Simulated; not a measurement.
# Te2Mo: relaxing the atoms and single point

The task, for Te2Mo: 2 runs in a chain (relaxing the atoms and single point).

Program: an electronic-structure code. Level of theory: DFT PBE+D3(BJ), scalar-relativistic, plane waves, PAW, and further levels as typed in the inputs. These are calculated values, not measurements.

**Measured values to compare with.**

Refinement of the X-ray pair distribution function of a ground, Te-flux-grown powder at 300 K gives a = 3.5186 Å and c = 13.9631 Å [11]. The smallest, indirect gap was measured in three ways on crystals grown by chemical vapour transport: 0.83 ± 0.05 eV from the threshold voltages of ionic-liquid-gated flakes at 270 K, 0.88 ± 0.05 eV from the extrapolated optical absorption edge at room temperature, and 0.96 ± 0.02 eV from tunnelling band onsets at 77 K [3]. The errors stand for band tails, the unknown energy of the phonon involved and sample-to-sample scatter, respectively [3]. Cooling widens the gap, which may explain part of the higher tunnelling value. Ellipsometry on exfoliated multilayers places the A exciton at 1.062 eV [10]; this is a bound state, so it lies below the direct quasiparticle gap. At 1550 nm the refractive index is about 4.84 in-plane and 3.3 out-of-plane [10], the latter being harder to determine by this technique. Photoemission from bulk-like flakes at 30–40 K gives a valence-band splitting at K of 252 meV, larger than in the monolayer and bilayer [8]. The splitting contains both spin-orbit and interlayer coupling, so a scalar-relativistic calculation is no match for it. The hole mass fitted at K along Γ–K is 1.56 m₀, about 2.5 times the value calculated in the same paper [8]; it depends on the fit range and should be used with caution.

Room-temperature Raman spectra of commercial crystals show E₂g² at 26.9, E₁g at 119.6 (edge plane only), A₁g at 173.3 and E₂g¹ at 234.0 cm⁻¹ with 632.8 nm excitation [1]. With 488 nm excitation, A₁g is at 174.47 cm⁻¹ and the high-frequency in-plane mode, there labelled E₂g², at 235.80 cm⁻¹ [2]; the two sets thus differ by 1–2 cm⁻¹. Bands at 143.3, 183.4, 201.7 and 207.4 cm⁻¹ are assigned to second-order processes at M [1] and are not zone-centre frequencies. The silent bulk modes B₂g (40.3 cm⁻¹), E₂u (117.2 cm⁻¹) and B₁u (168.9 cm⁻¹) are derived from a force-constant fit to N-layer Raman data [4]. The infrared-active E₁u mode appears at 235 cm⁻¹ in absorption spectra taken under pressure [5]. Resistivity indicates metallization at 15 GPa [6]. Muon spin rotation finds a local field that saturates at 200 mT at low temperature, read as long-range magnetic order below about 40 K [11]. A later study concludes that the host has no intrinsic magnetic order and that the signal comes from a magnetic muonium state [7]; on that reading the field does not describe the undisturbed crystal. In a few-layer film on sapphire with Te:Mo = 1.91, the Mo 3d₅/₂ and 3d₃/₂ binding energies are 227.8 and 230.9 eV, and those of Te 3d₅/₂ and 3d₃/₂ are 572.4 and 582.8 eV [9]. The separation of the two 3d₅/₂ levels, 344.7 eV [9], does not depend on the energy reference and is the safer quantity to compare.

Sources

[1] "Polarization analysis of first- and second-order Raman scattering from MoTe$_2$ single crystal" (2016, arXiv:1612.06218)
[2] "MBE growth of 2H-MoTe2 and 1T'-MoTe2 on 3D substrates" (2017, arXiv:1705.00651)
[3] "Surface transport and band gap structure of exfoliated 2H-MoTe$_2$ crystals" (2014, arXiv:1407.1219)
[4] "Unified description of the optical phonon modes in $N$-layer MoTe$_2$" (2015, arXiv:1509.02823)
[5] "Broadband infrared study of pressure-tunable Fano resonance and metallization transition in 2H-MoTe2" (2022, doi:10.1038/s41598-022-22089-0)
[6] "Superconductivity in Weyl Semimetal Candidate MoTe2" (2015, arXiv:1508.03502)
[7] "Hydrogen-impurity induced unconventional magnetism in semiconducting molybdenum ditelluride" (2022, arXiv:2206.03051)
[8] "Direct Measurement of the Electronic Structure and band gap nature of atomic-layer-thick 2H-MoTe2" (2020, arXiv:2001.05894)
[9] "Structural and Electrical Properties of MoTe$_2$ and MoSe$_2$ Grown by Molecular Beam Epitaxy" (2016, arXiv:1603.02656)
[10] "Optical Constants of Several Multilayer Transition Metal Dichalcogenides Measured by Spectroscopic Ellipsometry in the 300–1700 nm Range: High Index, Anisotropy, and Hyperbolicity" (2022, doi:10.1021/acsphotonics.2c00433)
[11] "Magnetism in Semiconducting Molybdenum Dichalcogenides" (2017, arXiv:1711.05392)

The values used for the comparison:

“Surface transport and band gap structure of exfoliated 2H-MoTe2 crystals”, 2014, arxiv:1407.1219 reports, for a bulk crystal of Te2Mo at 77 K: band gap 0.96 ± 0.02 eV (indirect).

How close the calculation comes is told below.

**1. The starting structure**

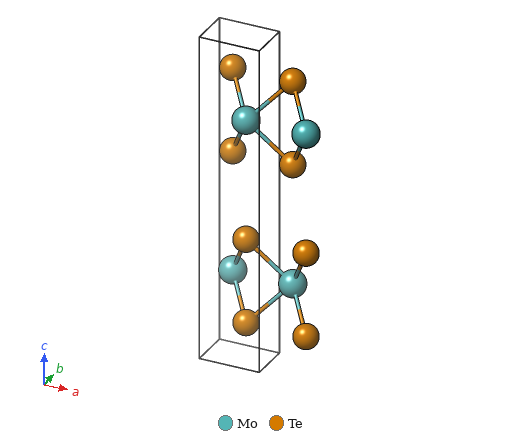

Start, viewed slightly off an axis; molybdenum teal, tellurium orange. 2×1×1 cells are drawn.

As a file:

```cif
data_structure
_symmetry_space_group_name_H-M 'P 1'
_symmetry_Int_Tables_number 1
_cell_length_a 3.5200
_cell_length_b 3.5200
_cell_length_c 13.9700
_cell_angle_alpha 90.000
_cell_angle_beta 90.000
_cell_angle_gamma 120.000
_cell_volume 149.90
loop_
_atom_site_label
_atom_site_type_symbol
_atom_site_fract_x
_atom_site_fract_y
_atom_site_fract_z
_atom_site_occupancy
Mo1 Mo 0.33333 0.66667 0.25000 1
Mo2 Mo 0.66667 0.33333 0.75000 1
Te1 Te 0.66667 0.33333 0.37956 1
Te2 Te 0.66667 0.33333 0.12044 1
Te3 Te 0.33333 0.66667 0.87956 1
Te4 Te 0.33333 0.66667 0.62044 1
```

**2. Relaxing the atoms: Te2Mo, no spin**

The input, input.yaml:

```yaml
crystal:
  lattice:
    - [3.52, 0.0, 0.0]
    - [-1.76, 3.0484094213, 0.0]
    - [0.0, 0.0, 13.97]
  atoms:
    - { symbol: Mo, position: [0.3333333333, 0.6666666667, 0.25] }
    - { symbol: Mo, position: [0.6666666667, 0.3333333333, 0.75] }
    - { symbol: Te, position: [0.6666666667, 0.3333333333, 0.37956335] }
    - { symbol: Te, position: [0.6666666667, 0.3333333333, 0.12043665] }
    - { symbol: Te, position: [0.3333333333, 0.6666666667, 0.87956335] }
    - { symbol: Te, position: [0.3333333333, 0.6666666667, 0.62043665] }
scf:
  occupations: { method: gaussian, width: 0.02 }
  n_extra_bands: 6
output:
  forces: true
  stress: true
  write_density: true
  write_potential: true
  elf: true
  volumetric_format: npy
kpoints:
  mp_grid: { grid: [12, 12, 4] }
hamiltonian:
  xc: pbe
  dispersion: d3bj
relax:
  f_tol: 0.005
  max_steps: 100
```

Launch:

```
$ dft run input.yaml --threads 4 --pin off --max-ram 12288MiB --backend cpu --events-out ev --progress --plain --runs-dir out
```

Standard output:

```text
Warning: output.stress: scf.convergence.dr2_threshold = 2.5e-8 eV (the default of a walk held to its f_tol) is looser than the 6e-10 eV advised for a printed stress (1e-10 eV for each atom of the cell: 6). What an SCF threshold leaves in a stress goes as its square root, and in the free energy as the threshold itself, and one threshold admits the most on a small cell: of the crystals measured, under no hybrid functional and no lock of the moments, on runs that ended without the residual-converged pass, on stresses that held no estimate of that error, the worst erred by over 100 MPa in a component at 1e-7 eV an atom and by under 5 at 1e-10. Every solve of this run answers to scf.convergence.dr2_threshold, and the tensor of one is reported: a single SCF on the reported geometry and on this run's grids (its basis.xc_grid and basis.ecutrho_ratio typed), with scf.convergence.dr2_threshold at 6e-10 eV or tighter, prints it and tightens no other solve. Else set scf.convergence.dr2_threshold to 6e-10 eV or tighter. The threshold is an SCF's pass mark: one that does not reach it within its budget of iterations ends unconverged, or closes short of it on a stop that the run arms, and scf.convergence.dr2_threshold's page says what that costs each kind of run
Warning: RAYON_NUM_THREADS=4 ignored (pool sized by the plan → 4); use --threads N
scf.n_extra_bands = 6 over 46 filled bands (N_el = 92.0): the run solves 52 bands
Engine: dft, aarch64-unknown-linux-gnu
Pseudopotentials: kind: paw
Pseudopotential: Mo, paw, valence charge 14, recommended cutoff 420 eV (normal), Mo.paw
Pseudopotential: Te, paw, valence charge 16, recommended cutoff 420 eV (normal), Te.paw
Functional definition: PBE
  parameter kappa = 0.804
  parameter beta = 0.06672455060314922
  exchange = pbe_x(kappa = kappa, mu = beta*pi^2/3)
  correlation = pbe_c(beta = beta)
Crystal: 6 atoms, lattice volume = 149.904 Å³
Basis set: ecut = 420 eV, 2909 PW (Γ), exchange–correlation on 48×48×192 points (8 copies of the dense FFT grid, shifted against one another)
Bands: 52, of which v1, the nominal top of the filled ones, is band 46 counted from 1 (45 counted from 0)
Symmetry: 24 space group operations
Space group: P63/mmc (ITA 194), of the structure as read, at distance tolerance 5.3e-5 Å
k-points: 57 of 576
Non-local potential: Mo, projectors of the file, l = 0: 3, l = 1: 2, l = 2: 2, l = 3: 1
Non-local potential: Te, projectors of the file, l = 0: 2, l = 1: 2, l = 2: 2, l = 3: 2
PAW form: soft (Blöchl's): semilocal exchange-correlation on the pseudo side does not see the compensation charge
PAW one-centre angular grid: Mo, 590 points (default); XC on 64 Gauss nodes
PAW one-centre angular grid: Te, 590 points (default); XC on 64 Gauss nodes
Initial density: superposition of atomic densities (neutral atoms: chi_scale 0, normalization atom), corrected by the library's trained network
Initial wavefunctions: pseudopotential atomic-orbital guess
Functional: x = pbe(κ = 0.804, μ = 0.2195149727645171), c = pbe(β = 0.06672455060314922)
SCF iter   1: F=—  HF=-37836.605528 eV  |F-HF|=—  |Δ(HF+E_count)|=         —  Δρ=4.19e-3  dr2=9.09e-3  ethr=1.77e-3  ⟨swp⟩=7.2  Hψ=11366  notcnv=0
preconditioner: auto → Resta (q_TF=auto, 2.515 Å⁻¹)  ε∞=9.1  [insulator: Δε(μ)=0.760 eV  Ē_g=6.407 eV  σ=0.020 eV  W_gap=1.00  n_scr=52 (ndim 8)  ℏωp=18.2 eV  f_vac=0.021  D(μ)=0.00/eV (n_scr^D=0)  ε∞_Penn≈9.1]
SCF iter   2: F=—  HF=-37836.613684 eV  |F-HF|=—  |Δ(HF+E_count)|=   8.16e-3  Δρ=2.48e-3  dr2=2.99e-3  ethr=9.88e-6  ⟨swp⟩=2.0  Hψ=4814  notcnv=0  defer=89
SCF iter   3: F=—  HF=-37836.617797 eV  |F-HF|=—  |Δ(HF+E_count)|=   4.11e-3  Δρ=9.35e-4  dr2=2.18e-3  ethr=3.25e-6  ⟨swp⟩=2.0  Hψ=4046  notcnv=0  defer=89
SCF iter   4: F=—  HF=-37836.618009 eV  |F-HF|=—  |Δ(HF+E_count)|=   2.12e-4  Δρ=1.26e-4  dr2=1.89e-5  ethr=2.37e-6  ⟨swp⟩=2.0  Hψ=3634  notcnv=0  defer=89
SCF iter   5: F=—  HF=-37836.618105 eV  |F-HF|=—  |Δ(HF+E_count)|=   9.58e-5  Δρ=4.89e-5  dr2=4.31e-6  ethr=2.06e-8  ⟨swp⟩=2.0  Hψ=3936  notcnv=0  defer=89
SCF iter   6: F=-37836.618114 eV  HF=-37836.618113 eV  |F-HF|=3.52e-7  |Δ(HF+E_count)|=   8.33e-6  Δρ=1.36e-5  dr2=3.26e-7  ethr=6.79e-10  ⟨swp⟩=7.9  Hψ=20590  notcnv=0
SCF 1 converged in 6 iterations: F = -37836.618114 eV  dr2 = 3.26e-7
relax step   1: F+E_penalty+E_count = -37836.61811361 eV  Δ(F+E_penalty+E_count) = +0.000e0 eV  max|allowed force component| = 5.079e-2 eV/Å  Δτ_max = 0.0000 Å  (6 SCF iters, dr2 threshold 6.25e-7 eV, accepted)
Initial density: handed on by an earlier stage of this run
Initial wavefunctions: those handed on with the density
iter 1 solved again at ethr=3.72e-6 eV; its pass at ethr=3.10e-3 eV (dr2=3.42e-3 eV) is discarded
SCF iter   1: F=—  HF=-37836.615909 eV  |F-HF|=—  |Δ(HF+E_count)|=         —  Δρ=1.06e-3  dr2=3.21e-3  ethr=3.72e-6  ⟨swp⟩=2.0  Hψ=8521  notcnv=0  defer=87
preconditioner: auto → Resta (q_TF=auto, 2.515 Å⁻¹)  ε∞=9.1  [insulator: Δε(μ)=0.741 eV  Ē_g=6.380 eV  σ=0.020 eV  W_gap=1.00  n_scr=52 (ndim 8)  ℏωp=18.2 eV  f_vac=0.014  D(μ)=0.00/eV (n_scr^D=0)  ε∞_Penn≈9.1]
SCF iter   2: F=—  HF=-37836.615568 eV  |F-HF|=—  |Δ(HF+E_count)|=   3.41e-4  Δρ=5.02e-4  dr2=5.65e-4  ethr=3.49e-6  ⟨swp⟩=2.0  Hψ=3538  notcnv=0  defer=87
SCF iter   3: F=—  HF=-37836.615510 eV  |F-HF|=—  |Δ(HF+E_count)|=   5.78e-5  Δρ=2.87e-4  dr2=9.74e-5  ethr=6.14e-7  ⟨swp⟩=2.0  Hψ=3444  notcnv=0  defer=87
SCF iter   4: F=—  HF=-37836.615567 eV  |F-HF|=—  |Δ(HF+E_count)|=   5.69e-5  Δρ=5.12e-5  dr2=4.51e-6  ethr=1.06e-7  ⟨swp⟩=2.0  Hψ=3653  notcnv=0  defer=87
SCF iter   5: F=—  HF=-37836.615567 eV  |F-HF|=—  |Δ(HF+E_count)|=   3.88e-7  Δρ=1.15e-5  dr2=2.32e-7  ethr=4.90e-9  ⟨swp⟩=2.0  Hψ=3903  notcnv=0  defer=87
SCF iter   6: F=-37836.615567 eV  HF=-37836.615567 eV  |F-HF|=5.99e-9  |Δ(HF+E_count)|=   6.33e-8  Δρ=2.46e-6  dr2=1.85e-8  ethr=1.75e-10  ⟨swp⟩=8.5  Hψ=18241  notcnv=0
SCF 2 converged in 6 iterations: F = -37836.615567 eV  dr2 = 1.85e-8
relax step   2: F+E_penalty+E_count = -37836.61556684 eV  Δ(F+E_penalty+E_count) = +2.547e-3 eV  max|allowed force component| = 1.420e-1 eV/Å  Δτ_max = 0.0138 Å  (6 SCF iters, dr2 threshold 1.61e-7 eV, rejected (line search))
SCF iter   1: F=—  HF=-37836.618634 eV  |F-HF|=—  |Δ(HF+E_count)|=         —  Δρ=7.80e-4  dr2=1.74e-3  ethr=1.89e-5  ⟨swp⟩=3.1  Hψ=5344  notcnv=0  defer=89
preconditioner: auto → Resta (q_TF=auto, 2.515 Å⁻¹)  ε∞=9.1  [insulator: Δε(μ)=0.754 eV  Ē_g=6.391 eV  σ=0.020 eV  W_gap=1.00  n_scr=52 (ndim 8)  ℏωp=18.2 eV  f_vac=0.016  D(μ)=0.00/eV (n_scr^D=0)  ε∞_Penn≈9.1]
SCF iter   2: F=—  HF=-37836.618452 eV  |F-HF|=—  |Δ(HF+E_count)|=   1.82e-4  Δρ=3.69e-4  dr2=2.97e-4  ethr=1.89e-6  ⟨swp⟩=2.0  Hψ=3763  notcnv=0  defer=88
SCF iter   3: F=—  HF=-37836.618420 eV  |F-HF|=—  |Δ(HF+E_count)|=   3.25e-5  Δρ=2.11e-4  dr2=5.16e-5  ethr=3.23e-7  ⟨swp⟩=2.0  Hψ=3551  notcnv=0  defer=88
SCF iter   4: F=—  HF=-37836.618478 eV  |F-HF|=—  |Δ(HF+E_count)|=   5.78e-5  Δρ=3.71e-5  dr2=2.35e-6  ethr=5.61e-8  ⟨swp⟩=2.0  Hψ=3590  notcnv=0  defer=88
SCF iter   5: F=—  HF=-37836.618478 eV  |F-HF|=—  |Δ(HF+E_count)|=   2.22e-7  Δρ=8.65e-6  dr2=1.32e-7  ethr=2.55e-9  ⟨swp⟩=2.0  Hψ=3902  notcnv=0  defer=88
SCF iter   6: F=-37836.618478 eV  HF=-37836.618478 eV  |F-HF|=6.68e-9  |Δ(HF+E_count)|=   3.96e-8  Δρ=2.12e-6  dr2=1.52e-8  ethr=1.09e-10  ⟨swp⟩=8.1  Hψ=18059  notcnv=0
SCF 3 converged in 6 iterations: F = -37836.618478 eV  dr2 = 1.52e-8
relax step   3: F+E_penalty+E_count = -37836.61847757 eV  Δ(F+E_penalty+E_count) = -3.640e-4 eV  max|allowed force component| = 6.381e-4 eV/Å  Δτ_max = 0.0036 Å  (6 SCF iters, accepted)
NSCF: frozen V_eff on 57 k-points
the band table was solved once a step of the walk had ended and its energy, with any forces and stress, was formed, with the checks that follow a solve (12257 applications of the Hamiltonian). They found nothing against the state; the energy, forces and stress were not computed again (output.eigenvalues in the input reference)
SCF converged after 6 iterations
Free energy (F): -37836.618478 eV
Harris-Foulkes:  -37836.618478 eV  (|F-HF|=6.68e-9)
Internal energy: -37836.618478 eV  (E = F + TS)
E sigma→0 (E₀):  -37836.618478 eV
Fermi energy:    12.831362 eV
--- Per-component energies (eV) ---
  E_band       = -1144.575118
  E_kinetic    = 1608.771730
  E_local      = -7329.551077  (includes V_loc(G=0)·N_el)
  E_nonlocal   = -952.722393
  E_hartree    = 4108.070918
  E_xc         = -865.747712
  E_vxc        = -876.920138  (∫ρ·V_xc dr)
  E_paw        = -25053.868462  (= ΣΔE_a)
  E_vpaw       = -1810.299669  (= ΣTr[D̂ρ^β])
  E_aug_tail   = -0.000602  (compensation charges beyond the density's cutoff)
  E_ewald      = -9348.353292
  E_disp       = -3.217587  (pairwise vdW)
  E_smearing   = -0.000000  (= −TS)
  E_closure    = 0.000000  (closes the sum)
  Σ components = -37836.618478   (vs F -37836.618478, Δ=0.00e0)
--- Forces (eV/Å), atoms counted from 1 ---
  atom   1  Mo     0.00000000    -0.00000000     0.00000000
  atom   2  Mo     0.00000000     0.00000000     0.00000000
  atom   3  Te     0.00000000     0.00000000    -0.00063805
  atom   4  Te     0.00000000     0.00000000     0.00063805
  atom   5  Te     0.00000000    -0.00000000    -0.00063805
  atom   6  Te    -0.00000000    -0.00000000     0.00063805
  max |Σ_I F_I| component: 3.47e-18 eV/Å
--- Stress (GPa, compression-positive) ---
       -1.278009       0.000000       0.000000
        0.000000      -1.278009       0.000000
        0.000000       0.000000      -1.244104
  P = ⅓ Tr σ = -1.2667 GPa (-12.667 kbar)
--- Band table (eV; the first three rows and the last of 57) ---
  k-point 0: bands = ["-48.3536", "-48.3536", "-24.2431", "-24.2431", "-24.2427", "-24.2427", "-24.2325", "-24.2325", "-24.2322", "-24.2322", "-24.1789", "-24.1789", "-24.1773", "-24.1773", "-24.1686", "-24.1686", "-24.1671", "-24.1671", "-24.1582", "-24.1567", "-24.1498", "-24.1483", "-22.5145", "-22.5145", "-22.3667", "-22.3667", "-22.3667", "-22.3667", "-0.5539", "-0.2126", "0.2699", "0.7968", "6.5834", "7.9204", "9.3200", "10.6803", "10.6803", "10.6968", "10.6968", "11.4048", "11.4454", "11.4454", "11.4827", "11.4827", "12.1478", "12.4566", "15.3485", "15.3485", "15.4889", "15.4889", "15.5570", "15.5570"]
  k-point 1: bands = ["-48.3536", "-48.3536", "-24.2431", "-24.2431", "-24.2428", "-24.2428", "-24.2324", "-24.2324", "-24.2322", "-24.2322", "-24.1787", "-24.1787", "-24.1775", "-24.1775", "-24.1684", "-24.1684", "-24.1673", "-24.1673", "-24.1580", "-24.1570", "-24.1495", "-24.1485", "-22.5145", "-22.5145", "-22.3667", "-22.3667", "-22.3667", "-22.3667", "-0.5207", "-0.2946", "0.3774", "0.7346", "6.7186", "7.5984", "9.7146", "10.6826", "10.6826", "10.6943", "10.6943", "11.0850", "11.4509", "11.4509", "11.4773", "11.4773", "12.2575", "12.4395", "15.3574", "15.3574", "15.4372", "15.4372", "15.6266", "15.6266"]
  k-point 2: bands = ["-48.3536", "-48.3536", "-24.2429", "-24.2429", "-24.2429", "-24.2429", "-24.2323", "-24.2323", "-24.2323", "-24.2323", "-24.1781", "-24.1781", "-24.1781", "-24.1781", "-24.1678", "-24.1678", "-24.1678", "-24.1678", "-24.1575", "-24.1575", "-24.1490", "-24.1490", "-22.5145", "-22.5145", "-22.3667", "-22.3667", "-22.3667", "-22.3667", "-0.4264", "-0.4264", "0.5730", "0.5730", "7.0914", "7.0914", "10.4264", "10.4264", "10.6883", "10.6883", "10.6883", "10.6883", "11.4642", "11.4642", "11.4642", "11.4642", "12.3792", "12.3792", "15.3861", "15.3861", "15.3861", "15.3861", "15.7215", "15.7215"]
  k-point 56: bands = ["-48.3433", "-48.3433", "-24.2467", "-24.2467", "-24.2255", "-24.2255", "-24.2205", "-24.2205", "-24.2200", "-24.2200", "-24.1971", "-24.1971", "-24.1861", "-24.1861", "-24.1736", "-24.1736", "-24.1734", "-24.1734", "-24.1502", "-24.1502", "-24.1365", "-24.1365", "-22.4793", "-22.4793", "-22.4392", "-22.4392", "-22.4385", "-22.4385", "1.9672", "1.9672", "2.1590", "2.1590", "7.7083", "7.7083", "7.8341", "7.8341", "8.4673", "8.4673", "8.8349", "8.8349", "9.7481", "9.7481", "10.4598", "10.4598", "12.2632", "12.2632", "13.4652", "13.4652", "14.0628", "14.0628", "14.8289", "14.8289"]
--- Relaxed structure (3 steps of the walk, 2 accepted, 0 SCFs on fresh bases) ---
  F+E_penalty+E_count = -37836.61847757 eV   max|allowed force component| = 6.381e-4 eV/Å
  atoms:
    - { symbol: Mo, position: [0.33333333333333326, 0.6666666666666665, 0.24999999999999997] }
    - { symbol: Mo, position: [0.6666666666666665, 0.33333333333333326, 0.75] }
    - { symbol: Te, position: [0.6666666666666665, 0.33333333333333326, 0.37982362927106184] }
    - { symbol: Te, position: [0.6666666666666665, 0.33333333333333326, 0.12017637072893815] }
    - { symbol: Te, position: [0.33333333333333326, 0.6666666666666665, 0.8798236292710618] }
    - { symbol: Te, position: [0.33333333333333326, 0.6666666666666665, 0.620176370728938] }
```

Wall time 17 s (4 threads of Arm Neoverse V2, shared host); peak memory 0.74 GiB.

The steps of the relaxation:

```csv
step,energy from step 1 (eV/cell),largest force component (eV/Å)
1,0.0000,0.0508
2,0.0025,0.1420
3,-0.0004,0.0006
```

Step 1 is the start. Step 2 was tried and not accepted.

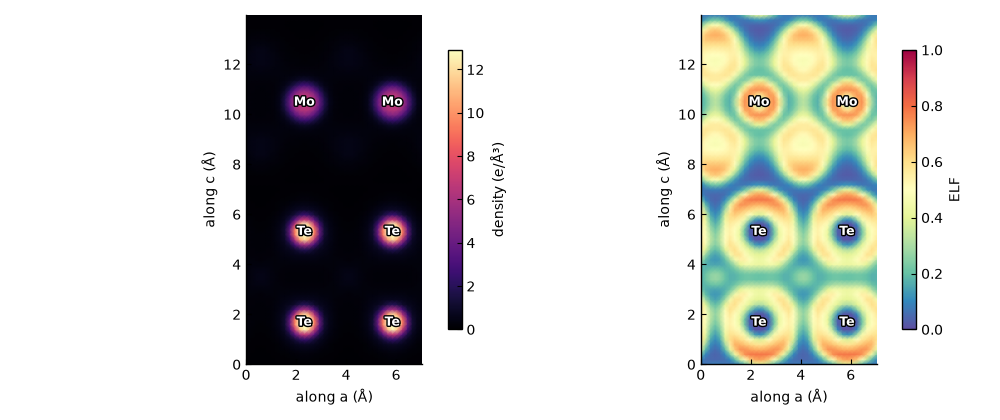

Density (left) and ELF (right) in a lattice plane of the grid's cell (edges 3.52 and 13.97 Å, at 0.333 of the third edge), which holds Mo and Te. Only atoms in the plane are labelled; the density scale stops at 12.90 e/Å³. Both are smooth fields of the valence electrons: close to the nuclei they are not physical.

The highest ELF values outside the cores: 0.78 beside Te, off the lines to its neighbours, 1.3 Å from Te; 0.64 on the Te–Mo line, 1.2 Å from Te.

[end of part 1 of 2]
